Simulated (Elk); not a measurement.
# Does BaFeO3 carry moments in Elk?, part 3 of 3

Wanted: the moments of BaFeO3 and the energy gained by spin polarisation.

Elk 11.2.3 (patched build); PBE with U = 5.40 eV, J = 0.90 eV on Fe d; all-electron APW+lo, Dirac cores, scalar-relativistic bands.

So far. Step 3 (Start 2: no spin polarisation): It lies 2925 meV a seeded atom over the first start. Step 4 (Another try): Taking so much of each cycle's output makes the cycles overshoot; a small step or a mixer with history is the cure.

The database entry behind the starting cell differs from later determinations by our own check (an axis about 1.3 % long against later determinations), so it need not match the best structure at ambient conditions.

### 6. Spin–orbit coupling

Level of this step: PBE with U = 5.40 eV, J = 0.90 eV on Fe d; all-electron APW+lo, Dirac cores, scalar-relativistic bands with second-variational spin-orbit coupling (Elk).

Orbital moments arise only with spin–orbit coupling, and measured moments hold them.

The run goes on from the saved lowest state, with the moments along the z axis of the cell.

elk.in reads:

```
tasks
  1
  15

xctype
  20

reducebf
  0.6

epsengy
  1e-05

maxscl
  100

rgkmax
  7.0

nempty
  12

swidth
  0.003

lmaxi
  3

spinpol
  .true.

spinorb
  .true.

cmagz
  .true.

sppath
  './'

avec
  7.59669902100 0.00000000000 0.00000000000
  0.00000000000 7.59669902100 0.00000000000
  0.00000000000 0.00000000000 7.59669902100

atoms
  3
  'Ba.in'
  1
  0.0000000000 0.0000000000 0.0000000000   0.000000 0.000000 0.000000
  'Fe.in'
  1
  0.5000000000 0.5000000000 0.5000000000   0.000000 0.000000 -0.000300
  'O.in'
  3
  0.5000000000 0.5000000000 0.0000000000   0.000000 0.000000 0.000000
  0.0000000000 0.5000000000 0.5000000000   0.000000 0.000000 0.000000
  0.5000000000 0.0000000000 0.5000000000   0.000000 0.000000 0.000000

ngridk
  6 6 6

dft+u
  1 1
  2 2 0.198446 0.033074
```

Launch:

```bash
$ OMP_NUM_THREADS=2 elk
```

Numbers of over 12 decimals in the logs are rounded to 6 here.

The program printed:

```text
Warning(gndstate): forces or DFT+U at lmaxo under 8 : 6
  [figures from our tests cut]: type lmaxo 8 and lmaxapw 10
Warning(chksvso): spin-orbit splittings by the second variation are low [figures from our tests cut]: local-orbitals by j (lorbdm 7 and 8, zora) mend levels alone

--- INFO.OUT ---
┌─────────────────────────┐
│ Elk code version 11.2.3 │
└─────────────────────────┘

All units are atomic (Hartree, Bohr, etc.)

┌──────────────────────────────────────────┐
│ Ground-state run resuming from STATE.OUT │
└──────────────────────────────────────────┘

Lattice vectors :
   7.596699021       0.000000000       0.000000000
   0.000000000       7.596699021       0.000000000
   0.000000000       0.000000000       7.596699021

Species : 1 (Ba)
 parameters loaded from : Ba.in
 name : barium
 nuclear charge    :   -56.00000000
 electronic charge :    56.00000000
 atomic mass :    250331.8071
 muffin-tin radius :    2.800000000
 number of radial points in muffin-tin :   1393
 inner part over the whole radius :   0.9950032293E-02
 number on inner part of muffin-tin    :    996
 approximate nuclear radius :   0.9171481901E-04
 number of mesh points to nuclear radius :    504
 atomic positions (lattice), magnetic fields (Cartesian) :
  1 :   0.00000000  0.00000000  0.00000000    0.00000000  0.00000000  0.00000000

Species : 2 (Fe)
 parameters loaded from : Fe.in
 name : iron
 nuclear charge    :   -26.00000000
 electronic charge :    26.00000000
 atomic mass :    101799.2075
 muffin-tin radius :    2.141914006
 number of radial points in muffin-tin :    993
 inner part over the whole radius :   0.9919286542E-02
 number on inner part of muffin-tin    :    698
 approximate nuclear radius :   0.7160107270E-04
 number of mesh points to nuclear radius :    334
 atomic positions (lattice), magnetic fields (Cartesian) :
  1 :   0.50000000  0.50000000  0.50000000    0.00000000  0.00000000  0.00000000

Species : 3 (O)
 parameters loaded from : O.in
 name : oxygen
 nuclear charge    :   -8.000000000
 electronic charge :    8.000000000
 atomic mass :    29165.12205
 muffin-tin radius :    1.606435505
 number of radial points in muffin-tin :    593
 inner part over the whole radius :   0.9821042156E-02
 number on inner part of muffin-tin    :    406
 approximate nuclear radius :   0.5115538663E-04
 number of mesh points to nuclear radius :    174
 atomic positions (lattice), magnetic fields (Cartesian) :
  1 :   0.50000000  0.50000000  0.00000000    0.00000000  0.00000000  0.00000000
  2 :   0.00000000  0.50000000  0.50000000    0.00000000  0.00000000  0.00000000
  3 :   0.50000000  0.00000000  0.50000000    0.00000000  0.00000000  0.00000000

Total number of atoms per unit cell :    5
Total muffin-tin volume :    185.2095994
 ratio of muffin-tin to unit cell volume :   0.4224630518

Spin treatment :
 spin-polarised
 spin-orbit coupling
 global magnetic field (Cartesian) :    0.000000000       0.000000000       0.000000000
 collinear magnetisation in z-direction

Number of Bravais lattice symmetries :   48
Number of crystal symmetries         :    8
Crystal has inversion symmetry
Real symmetric eigensolver will be used

k-point grid :      6     6     6
k-point offset :    0.000000000       0.000000000       0.000000000
k-point set is reduced with full crystal symmetry group
Total number of k-points :       44

Muffin-tin radius times maximum |G+k| :    7.000000000
 using average radius
Maximum |G+k| for APW functions       :    3.585617181
Maximum (1/2)|G+k|²                   :    6.428325284
Maximum |G| for potential and density :    12.00000000
Constant for pseudocharge density :    8
 order of it for each species :   15  15  15
 order of it for pair densities of each species (exact exchange by exxq0 0: 15) :   15  12   5
Radial integration step length :    1

G-vector grid sizes :     30    30    30
Number of G-vectors :    12893

Maximum angular momentum used for
 APW functions            :    8
 outer part of muffin-tin :    6
 inner part of muffin-tin :    3

Number of empty states         :     60
Total number of valence states :    176
Total number of core states    :     52

Third-order local-orbitals added for an l without core states : T
Total number of local-orbitals :     65

Exchange-correlation functional :     20     0     0
 Perdew-Burke-Ernzerhof, Phys. Rev. Lett. 77, 3865 (1996)
 gradient requirement :    1
 generalised gradient approximation (GGA)

DFT+U calculation
 fully localised limit (FLL)
 see Phys. Rev. B 52, R5467 (1995)
 species : 2 (Fe), l = 2, U =   0.19844600, J =   0.03307400

Smearing type :    3
 Fermi-Dirac
Smearing width :   0.3000000000E-02
Effective electronic temperature (K) :    947.3250744

Mixing type :    3
 Broyden mixing, J. Phys. A: Math. Gen. 17, L317 (1984)

Potential read in from STATE.OUT

┌──────────────────────────────┐
│ Self-consistent loop started │
└──────────────────────────────┘

[... earlier loops left out ...]

┌──────────────────┐
│ Loop number : 17 │
└──────────────────┘

Energies :
 Fermi                       :     0.235934
 sum of occupied eigenvalues :     -5854.0468724016
 electron kinetic            :      10203.350036001
 core electron kinetic       :      9748.0273360485
 Coulomb                     :     -19561.724914275
 Coulomb potential           :     -15692.712435129
 nuclear-nuclear             :     -1027.0915150280
 electron-nuclear            :     -21397.037078787
 Hartree                     :      2862.4036795405
 Madelung                    :     -11715.368696710
 xc potential                :     -364.35762986966
 xc effective B-field        :    -0.326844
 external B-field            :      0.000000
 exchange                    :     -274.88512535995
 correlation                 :     -5.072294
 DFT+U                       :     0.371526
 electron entropic           :    -0.17163031167398E-02
 total energy                :     -9637.9624882825
 (external B-field energy excluded from total)

Density of states at Fermi energy :    57.46215169
 (states/Hartree/unit cell)

Estimated indirect band gap :   0.2310441394E-02
 from k-point 15 to k-point 8
Estimated direct band gap   :   0.8168423320E-02
 at k-point 44

Charges :
 core                        :    52.00000000
 valence                     :    54.00000000
 interstitial                :    6.836416805
 muffin-tins (core leakage)
  species : 1 (Ba)
   atom 1                    :    53.76832377     (  0.5078936901E-05)
  species : 2 (Fe)
   atom 1                    :    24.05480772     ( -0.2192833239E-06)
  species : 3 (O)
   atom 1                    :    7.113437086     ( -0.1693336524E-06)
   atom 2                    :    7.113507308     ( -0.1693348257E-06)
   atom 3                    :    7.113507308     ( -0.1693348257E-06)
 total in muffin-tins        :    99.16358320
 total calculated charge     :    105.9996238
 total charge                :    106.0000000
 error                       :   0.3761610463E-03

Moments :
 interstitial                :   0.1185755821
 muffin-tins
  species : 1 (Ba)
   atom 1                    :   0.6917090399E-02
  species : 2 (Fe)
   atom 1                    :    3.901034938
  species : 3 (O)
   atom 1                    :   0.6417471552E-01
   atom 2                    :   0.6497654911E-01
   atom 3                    :   0.6497654911E-01
 total in muffin-tins        :    4.102079842
 total moment                :    4.220655424

┌──────────────────────────────┐
│ Self-consistent loop stopped │
└──────────────────────────────┘

Warning : forces or DFT+U at lmaxo under 8 : 6

Wrote STATE.OUT
```

Run time: 13 min. Hardware: 2 threads of Arm Neoverse V2, shared host; peak memory 0.33 GiB; 26 min of CPU time.

Spin moment in the muffin-tin sphere by atom:

```tsv
atom	spin moment in the muffin-tin sphere (μB)
Ba1	0.01
Fe2	3.90
O3	0.06
O4	0.06
O5	0.06
```

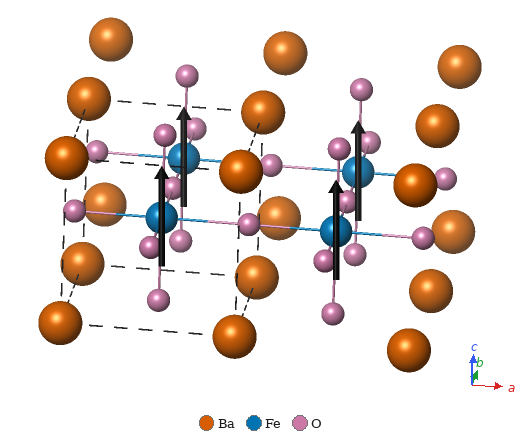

Spin moment in the muffin-tin sphere as arrows, the longest 3.90 μB. Up and down stand for the sign. Arrows give size and sign along the axis of quantisation, drawn up and down the page. 2×2×1 cells are drawn. Some periodic images of atoms are drawn too.

Numbers from this step:

```
density of states at the Fermi level : 2.112 states/eV/cell
moment between the spheres           : 0.1186 μB
magnetization                        : 4.221 μB
final state                          : ferromagnetic
```

Orbital moment <L> in the sphere by atom:

```tsv
atom	x (μB)	y (μB)	z (μB)	size
Ba1	0.0000	0.0000	0.0002	0.0002
Fe2	0.0000	0.0000	0.0174	0.0174
O3	0.0000	0.0000	-0.0023	0.0023
O4	0.0000	0.0000	0.0011	0.0011
O5	0.0000	0.0000	0.0011	0.0011
```

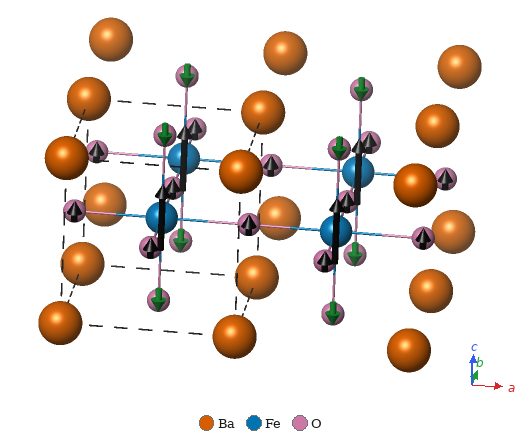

Orbital moment <L> in the sphere as arrows, the longest 0.0174 μB. Each arrow also spans its atom, so small moments look longer than they are. The two directions have two colours. 2×2×1 cells are drawn. Some periodic images of atoms are drawn too.

### 7. Results

* lower run: with moments
* largest site moment: 3.90 μB
* run without spin seeds, over the lowest: 2925 meV a seeded atom
* with spin–orbit coupling: largest spin moment and its orbital moment: 3.90 and 0.0174 μB

What this shows: The crystal holds moments, up to 3.90 μB, and gains 2925 meV a seeded atom by them. Under a U a spinless open shell is left with part-filled orbitals, which the U penalises, so its energy is no clean measure of what the moments gain. The orbital moment is almost quenched. No antiferromagnetic order was tried, so the session says nothing on how the moments order. The net moment is no whole number, as in a metal, where a U can create or inflate moments that the crystal lacks. With a GGA and lmaxo under 10 this build's totals carry angular errors that reach some ten meV an atom in oxides, so smaller differences are in doubt.

[Logs and program files are shortened in this print: banners, set-up blocks, solver, clock and traceback lines can be left out without a mark of their own.]

[Logs are printed without paths, hosts, clocks, repeated set-up lines and the standing remarks that a program may print on its own settings, such as how far it seeks lower states.]

[Hosts, paths, dates, database ids (printed as entryN), source tags and the programs' standing remarks are cut or masked in the printed files.]

[Where a cell is said to come from a database of computed structures, the database is the Materials Project.]
